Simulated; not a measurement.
# AgOF: what a guessed cell relaxes into, part 2 of 3

Aim: relax a trial structure of AgOF and see where it ends.

DFT PBE, scalar-relativistic, plane waves, PAW.

## 4. Rough relaxation on the coarse mesh

input.yaml: that of step 3 with these lines changed.

```diff
@@ -26 +26,6 @@
   spin_polarized: true
+relax:
+  adjacent_minimum: "off"
+  f_tol: 0.04
+  max_steps: 70
+  cell: { stress_2d_tol: 0.16 }
```

Started as:

```
$ dft run input.yaml --threads 1 --pin off --max-ram 2560MiB --backend cpu --events-out ev --progress --plain --runs-dir out
```

Log:

```text
Warning: crystal.periodic: the lattice vector that does not repeat stood 0.000° off the slab's normal, 19.000 Å along it as the deck builds it. The run solves the slab on a vector along the normal, 32.374 Å long, with every atom where it was (on the deck's vector they left 14.71 Å outside them, and the widest stretch free of ions among them is 2.20 Å). A fractional position that the run reports is one of the run's cell, which starts as this one, and not of the deck's: it goes into a deck with that cell's vectors. The slab on that cell runs as it stands in a deck that lists each atom with its symbol and moment, types crystal.periodic and leaves out crystal.checkpoint, crystal.saddle_side, crystal.structure_sha256, crystal.space_group, crystal.setting, crystal.reduce_to_primitive, crystal.supercell, crystal.defects and each atom's wyckoff. Where those keys changed the vectors of the plane, lay the indices of each lattice_plane and lattice_line anew on these rows. Along the normal they count this vector already. An outside_sphere can name other atoms there (type this run's as sites). In the order of the run's atom list the slab is: crystal.lattice: [[3.1307863, 0.0, 0.0], [-1.56539315, 2.71134002, 0.0], [0.0, -0.0, 32.37411556]]; position: [0.0, 0.0, 0.2917763079115913]; position: [0.0, 0.0, 0.35965550528849716]; position: [0.0, 0.0, 0.22723311456543155];
Warning: crystal.lattice misses the space group found at crystal.symmetry.tolerance 1.0e-5 in a digit that the deck types, which is why this is a warning: making the lattice exact moves one of its numbers by a whole unit of that number's last typed decimal, or more. The operation that it misses by the most changes a squared length by the fraction 2.87e-7. The run uses the lattice that is a stretch of the typed one, with no rotation, onto the one that keeps every operation to a double's rounding (on a very oblique basis the stretch itself rounds by more); the deck's lattice vector that moved farthest moved by 2.60e-7 Å. To run the lattice as typed, set crystal.symmetry.tolerance under 2.87e-7, the least fraction by which an operation that the lattice misses changes a squared length (the same key also sets how far an atom may lie from its image, so lowering it can lose operations that the atoms keep only within it), or set crystal.symmetry.detect: false (a key that needs symmetry detection or time reversal refuses this as the deck is read). crystal.lattice made exact, in Å and degrees: [[3.130786040411616, 0.0, 0.0], [-1.565393020205808, 2.711340244810154, 0.0], [0.0, 0.0, 32.37411556]]. It is of the cell that the run set for the slab: pasted over the deck's crystal.lattice together with the atoms' positions on it (this notice's atoms.positions_frac where the atoms moved, else slab_cell_height_set's deck.positions_frac) it runs the same cell (given as lengths and angles, that cell in the form's own orientation, a rigid turn of the misfit's size from the one run here, for which a checkpoint.post_process_only pass over this run's state can be refused: where this run relaxes nothing, give such a pass this deck's own crystal.lattice, as typed; behind a relaxation, as crystal.lattice, the state's own cell, identity.cell in its checkpoint.json), and a matrix so pasted ends this notice, except on a very skew basis of the lattice, where the rounding of the pasted numbers themselves can read as a misfit: the cell is then moved again, and that move is told again. The lattice as run is in this notice's lattice.as_run_ang field (Run.prep()["deck_notices"] in Python, the deck_notice line of an events file, deck_notices of dft run --dry-run=json, or deck_notices in record.json in the deck's checkpoint.write directory).
Warning: RAYON_NUM_THREADS=1 ignored (pool sized by the plan → 1); use --threads N
crystal.periodic: the lattice vector that does not repeat stood 0.000° off the slab's normal, 19.000 Å along it as the deck builds it. The run solves the slab on a vector along the normal, 32.374 Å long, with every atom where it was (on the deck's vector they left 14.71 Å outside them, and the widest stretch free of ions among them is 2.20 Å). A fractional position that the run reports is one of the run's cell, which starts as this one, and not of the deck's: it goes into a deck with that cell's vectors. The slab on that cell runs as it stands in a deck that lists each atom with its symbol and moment, types crystal.periodic and leaves out crystal.checkpoint, crystal.saddle_side, crystal.structure_sha256, crystal.space_group, crystal.setting, crystal.reduce_to_primitive, crystal.supercell, crystal.defects and each atom's wyckoff. Where those keys changed the vectors of the plane, lay the indices of each lattice_plane and lattice_line anew on these rows. Along the normal they count this vector already. An outside_sphere can name other atoms there (type this run's as sites). In the order of the run's atom list the slab is: crystal.lattice: [[3.1307863, 0.0, 0.0], [-1.56539315, 2.71134002, 0.0], [0.0, -0.0, 32.37411556]]; position: [0.0, 0.0, 0.2917763079115913]; position: [0.0, 0.0, 0.35965550528849716]; position: [0.0, 0.0, 0.22723311456543155];
Engine: dft, aarch64-unknown-linux-gnu
Pseudopotentials: kind: paw
Pseudopotential: Ag, paw, valence charge 19, recommended cutoff 420 eV (normal), Ag.paw
Pseudopotential: O, paw, valence charge 6, recommended cutoff 420 eV (normal), O.paw
Pseudopotential: F, paw, valence charge 7, recommended cutoff 420 eV (normal), F.paw
Functional definition: PBE
  parameter kappa = 0.804
  parameter beta = 0.06672455060314922
  exchange = pbe_x(kappa = kappa, mu = beta*pi^2/3)
  correlation = pbe_c(beta = beta)
Crystal: 3 atoms, lattice volume = 274.812 Å³
Basis set: ecut = 420 eV, 5293 PW (Γ), exchange–correlation on 48×48×450 points (8 copies of the dense FFT grid, shifted against one another)
Bands: 21, of which v1, the nominal top of the filled ones, is band 16 counted from 1 (15 counted from 0)
Symmetry: 12 space group operations
Space group: P6mm (ITA 183), of the structure as read, at distance tolerance 6.5e-5 Å
Magnetic group: BNS 183.185 (UNI 1415), of the structure as read, at distance tolerance 6.5e-5 Å
k-points: 7 of 36
Non-local potential: Ag, projectors of the file, l = 0: 3, l = 1: 2, l = 2: 2, l = 3: 1
Non-local potential: O, projectors of the file, l = 0: 2, l = 1: 2, l = 2: 1
Non-local potential: F, projectors of the file, l = 0: 2, l = 1: 2, l = 2: 1
PAW form: soft (Blöchl's): semilocal exchange-correlation on the pseudo side does not see the compensation charge
PAW one-centre angular grid: Ag, 590 points (default); XC on 64 Gauss nodes
PAW one-centre angular grid: O, 110 points (default); XC on 64 Gauss nodes
PAW one-centre angular grid: F, 110 points (default); XC on 64 Gauss nodes
Initial density: superposition of atomic densities (neutral atoms: chi_scale 0, normalization atom)
Starting moments: Σ|m| = 1 μB on 1 of 3 sites
Initial wavefunctions: pseudopotential atomic-orbital guess
Functional: x = pbe(κ = 0.804, μ = 0.2195149727645171), c = pbe(β = 0.06672455060314922)
SCF iter   1: F=—  HF=-8964.890400 eV  |F-HF|=—  |Δ(HF+E_count)|=         —  Δρ=5.24e-2 (↑5.24e-2 ↓5.01e-2)  dr2=6.71e1  dr2_m=1.58e-2  M=1.055 μB ∫|m|=1.060 μB  β_m=1.00  ethr=3.10e-3  ⟨swp⟩=7.5  Hψ=1643  notcnv=0
preconditioner: auto → LDOS  [metal: Δε(μ)=0.018 eV  Ē_g=11.843 eV  σ=0.100 eV  W_gap=0.10  n_scr=18 (ndim 8)  ℏωp=11.0 eV  f_vac=0.785  D(μ)=4.31/eV (n_scr^D=16)]
spin=Collinear: LDOS preconditioning applied to the charge; magnetization (m = ρ↑ − ρ↓) channel mixes plain (no charge-response kernel on spin).
SCF iter   2: F=—  HF=-8961.518702 eV  |F-HF|=—  |Δ(HF+E_count)|=    3.37e0  Δρ=4.26e-2 (↑4.26e-2 ↓3.35e-2)  dr2=3.63e1  dr2_m=8.65e-2  M=1.055 μB ∫|m|=1.059 μB  β_m=0.30  ethr=3.10e-3  ⟨swp⟩=3.6  Hψ=643  notcnv=0  defer=5
SCF iter   3: F=—  HF=-8959.357393 eV  |F-HF|=—  |Δ(HF+E_count)|=    2.16e0  Δρ=3.16e-2 (↑2.14e-2 ↓3.16e-2)  dr2=1.57e1  dr2_m=5.87e-1  M=0.315 μB ∫|m|=0.351 μB  β_m=0.30  ethr=3.10e-3  ⟨swp⟩=4.6  Hψ=865  notcnv=0  defer=5
SCF iter   4: F=—  HF=-8958.972860 eV  |F-HF|=—  |Δ(HF+E_count)|=   3.85e-1  Δρ=1.99e-2 (↑1.19e-2 ↓1.99e-2)  dr2=1.53e0  dr2_m=3.88e-1  M=0.767 μB ∫|m|=0.773 μB  β_m=0.30  ethr=3.10e-3  ⟨swp⟩=5.4  Hψ=590  notcnv=0  defer=5
SCF iter   5: F=—  HF=-8959.256059 eV  |F-HF|=—  |Δ(HF+E_count)|=   2.83e-1  Δρ=2.34e-2 (↑2.34e-2 ↓1.79e-2)  dr2=1.71e1  dr2_m=2.04e-1  M=0.919 μB ∫|m|=0.926 μB  β_m=0.30  ethr=3.10e-3  ⟨swp⟩=4.1  Hψ=521  notcnv=0  defer=4
SCF iter   6: F=—  HF=-8959.517665 eV  |F-HF|=—  |Δ(HF+E_count)|=   2.62e-1  Δρ=3.58e-2 (↑2.55e-2 ↓3.58e-2)  dr2=4.33e1  dr2_m=1.97e-1  M=0.977 μB ∫|m|=0.989 μB  β_m=0.30  ethr=3.10e-3  ⟨swp⟩=1.8  Hψ=377  notcnv=0
SCF iter   7: F=—  HF=-8959.345087 eV  |F-HF|=—  |Δ(HF+E_count)|=   1.73e-1  Δρ=3.01e-2 (↑2.13e-2 ↓3.01e-2)  dr2=2.12e1  dr2_m=5.95e-1  M=1.603 μB ∫|m|=1.613 μB  β_m=0.30  ethr=3.10e-3  ⟨swp⟩=3.1  Hψ=424  notcnv=0  defer=2
SCF iter   8: F=—  HF=-8959.312422 eV  |F-HF|=—  |Δ(HF+E_count)|=   3.27e-2  Δρ=2.09e-2 (↑1.98e-2 ↓2.09e-2)  dr2=5.72e0  dr2_m=7.15e-1  M=1.981 μB ∫|m|=1.997 μB  β_m=0.30  ethr=3.10e-3  ⟨swp⟩=1.9  Hψ=421  notcnv=0  defer=1
SCF iter   9: F=—  HF=-8959.369256 eV  |F-HF|=—  |Δ(HF+E_count)|=   5.68e-2  Δρ=1.64e-2 (↑1.64e-2 ↓1.32e-2)  dr2=4.03e-1  dr2_m=5.29e-1  M=1.991 μB ∫|m|=2.014 μB  β_m=1.00  ethr=3.10e-3  ⟨swp⟩=2.0  Hψ=341  notcnv=0  defer=1
SCF iter  10: F=—  HF=-8959.667639 eV  |F-HF|=—  |Δ(HF+E_count)|=   2.98e-1  Δρ=2.22e-2 (↑4.17e-3 ↓2.22e-2)  dr2=4.74e0  dr2_m=4.28e-1  M=2.000 μB ∫|m|=2.090 μB  β_m=0.30  ethr=1.26e-3  ⟨swp⟩=3.2  Hψ=590  notcnv=0  defer=1
SCF iter  11: F=—  HF=-8959.721002 eV  |F-HF|=—  |Δ(HF+E_count)|=   5.34e-2  Δρ=1.82e-2 (↑1.89e-3 ↓1.82e-2)  dr2=4.09e0  dr2_m=2.28e-1  M=2.000 μB ∫|m|=2.088 μB  β_m=0.30  ethr=1.26e-3  ⟨swp⟩=2.9  Hψ=418  notcnv=0  defer=5
Mixer restart at iter 11: flushing history
spin-set hold released at iteration 11 (site moments contracting): the magnetisation degrees of freedom join the quasi-Newton model from the next iteration; the mixer history was flushed
SCF iter  12: F=—  HF=-8959.686668 eV  |F-HF|=—  |Δ(HF+E_count)|=   3.43e-2  Δρ=1.07e-2 (↑1.49e-3 ↓1.07e-2)  dr2=7.24e-1  dr2_m=6.72e-2  M=2.000 μB ∫|m|=2.091 μB  β_m=0.26  ethr=1.26e-3  ⟨swp⟩=3.6  Hψ=449  notcnv=0  defer=7
SCF iter  13: F=—  HF=-8959.682474 eV  |F-HF|=—  |Δ(HF+E_count)|=   4.19e-3  Δρ=4.69e-3 (↑1.43e-3 ↓4.69e-3)  dr2=2.28e-1  dr2_m=1.32e-2  M=2.000 μB ∫|m|=2.086 μB  β_m=0.39  ethr=1.26e-3  ⟨swp⟩=1.8  Hψ=430  notcnv=0  defer=8
SCF iter  14: F=—  HF=-8959.692906 eV  |F-HF|=—  |Δ(HF+E_count)|=   1.04e-2  Δρ=6.70e-3 (↑1.38e-3 ↓6.70e-3)  dr2=3.54e-1  dr2_m=2.28e-2  M=2.000 μB ∫|m|=2.099 μB  β_m=0.47  ethr=7.13e-4  ⟨swp⟩=2.3  Hψ=394  notcnv=0  defer=8
SCF iter  15: F=—  HF=-8959.682809 eV  |F-HF|=—  |Δ(HF+E_count)|=   1.01e-2  Δρ=2.26e-3 (↑1.41e-3 ↓2.26e-3)  dr2=9.31e-2  dr2_m=3.94e-3  M=2.000 μB ∫|m|=2.094 μB  β_m=0.46  ethr=7.13e-4  ⟨swp⟩=2.0  Hψ=380  notcnv=0  defer=8
SCF iter  16: F=—  HF=-8959.684623 eV  |F-HF|=—  |Δ(HF+E_count)|=   1.81e-3  Δρ=5.18e-3 (↑8.89e-4 ↓5.18e-3)  dr2=2.88e-1  dr2_m=1.97e-2  M=2.000 μB ∫|m|=2.091 μB  β_m=0.44  ethr=2.91e-4  ⟨swp⟩=1.4  Hψ=394  notcnv=0  defer=8  recentre
SCF iter  17: F=—  HF=-8959.683159 eV  |F-HF|=—  |Δ(HF+E_count)|=   1.46e-3  Δρ=2.80e-3 (↑4.36e-4 ↓2.80e-3)  dr2=7.76e-2  dr2_m=5.70e-3  M=2.000 μB ∫|m|=2.091 μB  β_m=0.72  ethr=2.91e-4  ⟨swp⟩=1.4  Hψ=330  notcnv=0  defer=8
SCF iter  18: F=—  HF=-8959.683083 eV  |F-HF|=—  |Δ(HF+E_count)|=   7.63e-5  Δρ=8.70e-4 (↑8.11e-5 ↓8.70e-4)  dr2=6.85e-3  dr2_m=5.44e-4  M=2.000 μB ∫|m|=2.091 μB  β_m=0.79  ethr=2.43e-4  ⟨swp⟩=1.9  Hψ=313  notcnv=0  defer=8
SCF iter  19: F=—  HF=-8959.683135 eV  |F-HF|=—  |Δ(HF+E_count)|=   5.23e-5  Δρ=1.22e-4 (↑5.70e-5 ↓1.22e-4)  dr2=9.59e-5  dr2_m=1.41e-5  M=2.000 μB ∫|m|=2.093 μB  β_m=0.89  ethr=2.14e-5  ⟨swp⟩=1.4  Hψ=313  notcnv=0  defer=8
SCF iter  20: F=—  HF=-8959.683302 eV  |F-HF|=—  |Δ(HF+E_count)|=   1.67e-4  Δρ=4.83e-5 (↑4.21e-5 ↓4.83e-5)  dr2=4.64e-6  dr2_m=3.19e-6  M=2.000 μB ∫|m|=2.094 μB  β_m=0.95  ethr=3.00e-7  ⟨swp⟩=2.5  Hψ=545  notcnv=0  defer=8
SCF iter  21: F=—  HF=-8959.683303 eV  |F-HF|=—  |Δ(HF+E_count)|=   1.50e-6  Δρ=3.67e-5 (↑2.27e-5 ↓3.67e-5)  dr2=4.94e-6  dr2_m=6.49e-7  M=2.000 μB ∫|m|=2.094 μB  β_m=0.83  ethr=1.45e-8  ⟨swp⟩=2.8  Hψ=587  notcnv=0  defer=8
SCF iter  22: F=—  HF=-8959.683304 eV  |F-HF|=—  |Δ(HF+E_count)|=   1.74e-7  Δρ=2.41e-5 (↑1.30e-5 ↓2.41e-5)  dr2=7.26e-6  dr2_m=3.83e-7  M=2.000 μB ∫|m|=2.094 μB  β_m=0.89  ethr=1.45e-8  ⟨swp⟩=3.0  Hψ=571  notcnv=0  defer=8
SCF iter  23: F=—  HF=-8959.683304 eV  |F-HF|=—  |Δ(HF+E_count)|=   1.58e-7  Δρ=9.91e-6 (↑8.05e-6 ↓9.91e-6)  dr2=4.56e-7  dr2_m=1.31e-7  M=2.000 μB ∫|m|=2.094 μB  β_m=0.82  ethr=1.45e-8  ⟨swp⟩=2.2  Hψ=406  notcnv=0  defer=8
iter 24 did not close the SCF: its close was put off until two iterations running show no level that it waits for move by more than its bar (scf_convergence_deferred on its scf_iter line)
SCF iter  24: F=-8959.683304 eV  HF=-8959.683304 eV  |F-HF|=6.93e-9  |Δ(HF+E_count)|=   4.62e-8  Δρ=1.07e-6 (↑1.07e-6 ↓1.07e-6)  dr2=1.29e-8  dr2_m=8.38e-10  M=2.000 μB ∫|m|=2.094 μB  β_m=0.76  ethr=3.13e-10  ⟨swp⟩=14.4  Hψ=2211  notcnv=0
iter 25 did not close the SCF: its close was put off until two iterations running show no level that it waits for move by more than its bar (scf_convergence_deferred on its scf_iter line)
SCF iter  25: F=-8959.683304 eV  HF=-8959.683304 eV  |F-HF|=5.42e-10  |Δ(HF+E_count)|=   1.33e-8  Δρ=8.42e-7 (↑3.88e-7 ↓8.42e-7)  dr2=3.63e-9  dr2_m=6.43e-10  M=2.000 μB ∫|m|=2.094 μB  β_m=0.82  ethr=4.02e-11  ⟨swp⟩=3.8  Hψ=1066  notcnv=0
SCF iter  26: F=-8959.683304 eV  HF=-8959.683304 eV  |F-HF|=8.31e-10  |Δ(HF+E_count)|=   2.19e-9  Δρ=2.61e-7 (↑1.40e-7 ↓2.61e-7)  dr2=7.60e-10  dr2_m=5.99e-11  M=2.000 μB ∫|m|=2.094 μB  ethr=1.13e-11  ⟨swp⟩=4.0  Hψ=1005  notcnv=0
SCF 1 converged in 26 iterations: F = -8959.683304 eV  dr2 = 7.60e-10
relax step   1: F+E_penalty+E_count = -8959.68330383 eV  Δ(F+E_penalty+E_count) = +0.000e0 eV  max|allowed force component| = 1.729e0 eV/Å  Δτ_max = 0.0000 Å  P = -1.762 N/m  Ω = 274.812 Å³  fix = [c, alpha, beta]  reactions: c -0.000 N/m  (26 SCF iters, dr2 threshold 1.00e-7 eV, accepted)
[... 27 lines left out ...]
relax step   2: F+E_penalty+E_count = -8960.15340549 eV  Δ(F+E_penalty+E_count) = -4.701e-1 eV  max|allowed force component| = 1.007e0 eV/Å  Δτ_max = 0.1671 Å  P = -0.312 N/m  Ω = 263.541 Å³  energy of the carried Pulay correction = +7.096e-3 eV  fix = [c, alpha, beta]  reactions: c -0.000 N/m  (17 SCF iters, dr2 threshold 3.00e-7 eV, accepted)
[... 21 lines left out ...]
relax step   3: F+E_penalty+E_count = -8960.05083661 eV  Δ(F+E_penalty+E_count) = +1.026e-1 eV  max|allowed force component| = 2.890e0 eV/Å  Δτ_max = 0.1950 Å  P = +0.679 N/m  Ω = 262.548 Å³  energy of the carried Pulay correction = +7.736e-3 eV  fix = [c, alpha, beta]  (14 SCF iters, dr2 threshold 3.00e-7 eV, rejected (line search))
[... 23 lines left out ...]
relax step   4: F+E_penalty+E_count = -8960.24866282 eV  Δ(F+E_penalty+E_count) = -9.526e-2 eV  max|allowed force component| = 2.925e-1 eV/Å  Δτ_max = 0.0803 Å  P = +0.169 N/m  Ω = 262.268 Å³  energy of the carried Pulay correction = +7.916e-3 eV  fix = [c, alpha, beta]  reactions: c +0.000 N/m  (16 SCF iters, accepted)
[... 17 lines left out ...]
relax step   5: F+E_penalty+E_count = -8960.25030839 eV  Δ(F+E_penalty+E_count) = -1.646e-3 eV  max|allowed force component| = 7.815e-2 eV/Å  Δτ_max = 0.0109 Å  P = +0.211 N/m  Ω = 262.915 Å³  energy of the carried Pulay correction = +7.499e-3 eV  fix = [c, alpha, beta]  reactions: c +0.000 N/m  (10 SCF iters, dr2 threshold 3.00e-7 eV, accepted)
[... 15 lines left out ...]
relax step   6: F+E_penalty+E_count = -8960.24999487 eV  Δ(F+E_penalty+E_count) = +3.135e-4 eV  max|allowed force component| = 1.367e-2 eV/Å  Δτ_max = 0.0012 Å  P = +0.153 N/m  Ω = 264.199 Å³  energy of the carried Pulay correction = +6.674e-3 eV  fix = [c, alpha, beta]  reactions: c +0.000 N/m  (9 SCF iters, dr2 threshold 3.00e-7 eV, accepted)
[... 16 lines left out ...]
relax step   7: F+E_penalty+E_count = -8960.24490018 eV  Δ(F+E_penalty+E_count) = +5.095e-3 eV  max|allowed force component| = 1.334e-2 eV/Å  Δτ_max = 0.0000 Å  P = +0.010 N/m  Ω = 264.199 Å³  fix = [c, alpha, beta]  reactions: c +0.000 N/m  stress off target by 9.85e-3 N/m on what of the cell is left free  SCF on the basis re-selected at this cell (its energy is not comparable with the rows above)  (10 SCF iters)
basis re-selected at this cell: Δ(F+E_penalty+E_count) = +5.095e-3 eV, ΔP = -0.143 N/m vs the last step (what re-selecting the basis moved, of the pressure what is left beyond the Pulay correction that the steps carried, after the strain that the cell walked since its last selection, with what the two solves' SCF thresholds leave and, on support functions, any second-order correction that the steps lacked; it is no measure of the basis error at this ecutwfc). This SCF's stress stands 9.85e-3 N/m from its target on what of the cell is left free (relax.cell.stress_2d_tol is 1.60e-1 N/m) and its largest allowed force component is 1.33e-2 eV/Å (relax.f_tol is 4.00e-2 eV/Å): within both
SCF converged after 10 iterations
Magnetization: 1.8600 μB (16.9300 up, 15.0700 down)
Absolute magnetization: 1.9059 μB (∫|ρ↑−ρ↓|, with the PAW one-centre terms)
Spin contamination: 0.0129 ħ² per cell (⟨S²⟩ above its minimum at these occupations)
Per-site moments (μB) at R_I (Å): [(0.3089983673507403, 0.7842419441743346), (1.10613045489229, 0.7855412687825573), (0.18128908892816842, 0.7842419441743346)]
Free energy (F): -8960.244900 eV
Harris-Foulkes:  -8960.244900 eV  (|F-HF|=9.64e-11)
Internal energy: -8960.234180 eV  (E = F + TS)
E sigma→0 (E₀):  -8960.239540 eV
Entropy (-TS):   -0.010720 eV (-3.573 meV/atom)
Fermi energy:    -9.321780 eV
--- Per-component energies (eV) ---
  E_band       = -947.326378
  E_kinetic    = 895.201387
  E_local      = -79085.363250  (includes V_loc(G=0)·N_el)
  E_nonlocal   = 201.713881
  E_hartree    = 38986.267493
  E_xc         = -333.571901
  E_vxc        = -424.628701  (∫ρ·V_xc dr)
  E_paw        = -4256.208527  (= ΣΔE_a)
  E_vpaw       = -506.788982  (= ΣTr[D̂ρ^β])
  E_aug_tail   = 0.004495  (compensation charges beyond the density's cutoff)
  E_ewald      = 34631.722242
  E_smearing   = -0.010720  (= −TS)
  E_closure    = 0.000000  (closes the sum)
  Σ components = -8960.244900   (vs F -8960.244900, Δ=0.00e0)
--- Forces (eV/Å), atoms counted from 1 ---
  atom   1  Ag     0.00000000     0.00000000     0.00093217
  atom   2  O      0.00000000     0.00000000     0.01242761
  atom   3  F     -0.00000000    -0.00000000    -0.01332818
  max |Σ_I F_I| component: 3.16e-5 eV/Å
--- 2D stress c σ (N/m, compression-positive) ---
        0.009853      -0.000000      -0.000000
       -0.000000       0.009853       0.000000
       -0.000000       0.000000       0.000000
  P = ½ c Tr σ = 0.0099 N/m
--- Band table (eV; the first three rows and the last of 14) ---
  k-point 0 ↑: bands = ["-101.3480", "-65.0962", "-64.6120", "-64.6120", "-29.9713", "-27.4402", "-15.2465", "-13.5498", "-13.5498", "-13.4152", "-13.4152", "-13.3673", "-11.8967", "-10.9545", "-10.9545", "-9.7144", "-9.7144", "-5.5307", "-2.0740 (-2.0740°)", "-1.0192", "-0.4427"]
  k-point 1 ↑: bands = ["-101.3469", "-65.0947", "-64.6261", "-64.6157", "-29.9263", "-27.3546", "-15.1327", "-13.8850", "-13.6093", "-13.5932", "-13.1602", "-12.8460", "-11.8145", "-11.2042", "-11.0227", "-9.9462", "-9.7597", "-5.4301", "-1.2434 (-1.2435°)", "-0.3886", "0.1381"]
  k-point 2 ↑: bands = ["-101.3448", "-65.0918", "-64.6541", "-64.6230", "-29.8349", "-27.1769", "-14.9658", "-14.4806", "-13.9313", "-13.7255", "-12.6034", "-12.3062", "-11.6544", "-11.1611", "-10.7413", "-10.2789", "-9.8491", "-5.3451", "0.4718 (0.4718°)", "0.9577", "1.5231"]
  k-point 6 ↓: bands = ["-101.0340", "-64.6397", "-64.4129", "-64.4129", "-29.4316", "-24.9627", "-14.2913", "-13.8536", "-13.8536", "-13.0961", "-13.0961", "-10.8257", "-10.5668", "-10.5668", "-9.2791", "-9.2791", "-8.6763", "-2.5472", "-2.5472", "0.4688", "4.9060"]
  ° read free of the cell's end (the report's vacuum.weakly_bound_levels)
--- Relaxed structure (6 steps of the walk, 5 accepted, 1 SCFs on fresh bases) ---
  F+E_penalty+E_count = -8960.24490018 eV   max|allowed force component| = 1.334e-2 eV/Å   (the final SCF, on the basis selected at the relaxed cell)
  cell:  # Å, volume = 264.1989 Å³
    - [3.0697373541797015, 1.1296276179631305e-18, 2.9947973696540935e-83]
    - [-1.5348686770898508, 2.658470531665651, -7.203417837620533e-83]
    - [3.096791504513632e-82, -6.81313692715995e-82, 32.37411556]
  atoms:
    - { symbol: Ag, position: [-2.0656370866694965e-19, 5.26700284843677e-34, 0.29285587719452216] }
    - { symbol: O, position: [1.5262408222015027e-18, -1.2420803720312608e-33, 0.35167887318483787] }
    - { symbol: F, position: [-1.3196771135345525e-18, 7.153800871875836e-34, 0.2341301773861602] }
--- Löwdin populations: 3 sites ---
  site symbol       q [e]    m [muB]
     0     Ag     18.1055     0.3356
     1      O      6.3276     1.3340
     2      F      7.4266     0.2070
  spilling = 0.004387 (of n_electrons = 32.000000)
```

Run time: 2.8 min. Hardware: 1 thread of Arm Neoverse N1, shared host; peak memory 0.5 GiB.

Relaxation path:

```csv
step,energy from step 1 (eV/cell),largest force component (eV/Å),area (Å²)
1,0.0000,1.7288,8.489
2,-0.4701,1.0067,8.140
3,-0.3675,2.8899,8.110
4,-0.5654,0.2925,8.101
5,-0.5670,0.0781,8.121
6,-0.5667,0.0137,8.161
7,-0.5616,0.0133,8.161
```

Step 1 is the start. The plane-wave basis is chosen anew at step 7, where the geometry repeats and the energy can jump. Not accepted: step 3. The program itself set the box along c to 32.4 Å, to cut off the images.

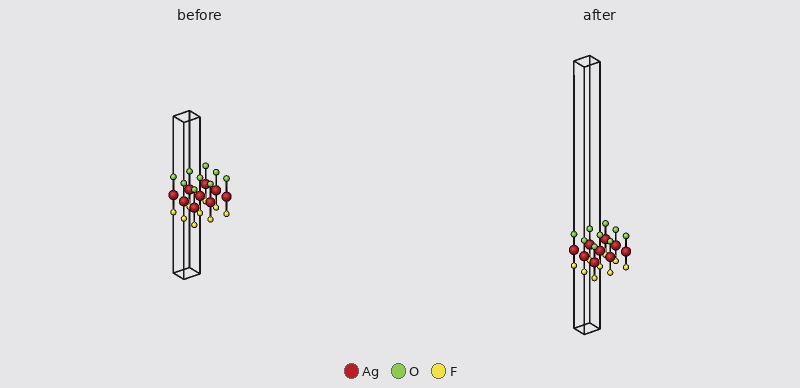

The sheet before (left) and after (right) the relaxation, at one scale.

```csv
,before,after
a (Å),3.131,3.070
b (Å),3.131,3.070
γ (°),120.0,120.0
area (Å²/atom),2.83,2.72
thickness between outermost nuclei (Å),4.29,3.81
shortest distance (Å),2.090,1.901
layer group,p6mm (No. 77),p6mm (No. 77)
```

Site by site:

```csv
atom,moment in the atom's sphere (μB),Löwdin electrons
Ag1,0.31,18.11
O2,1.11,6.33
F3,0.18,7.43
```

[end of part 2 of 3]
